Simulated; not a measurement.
# Magnetic order in a calculation of NaGdS₂

NaGdS₂ (space group R3̄m, No. 166). Collinear spins, PBEsol+U. Red arrows stand for moments up, blue ones for moments down; the arrows' direction in space is only a way to draw them. Other atoms are drawn small. Thin lines mark a cell that repeats in the calculation.

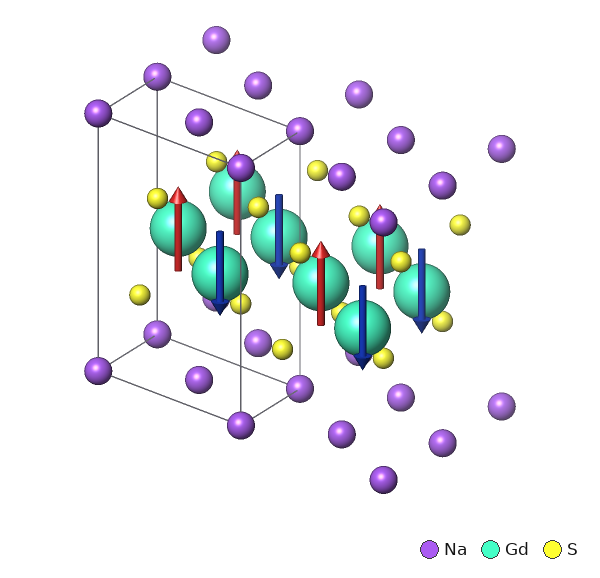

The Gd atoms carry 6.98 μB each, as the program attributes them to the atoms. Counted once each, as many moments point up as down, so the order is antiferromagnetic; the picture shows some atoms more than once. Seen from any one Gd atom, of the 6 Gd at 4.01 Å, 2 are parallel and 4 antiparallel; of the 6 Gd at 6.95 Å, 2 are parallel and 4 antiparallel. Whether this order is the lowest in energy takes runs of other orders to tell.

The run (SCF, PBEsol+U, spin-polarised, NaGdS2, 8 atoms, k-mesh 10×10×5, cutoff 420 eV) took 47 s on 2 threads of Arm Neoverse V2, shared host.
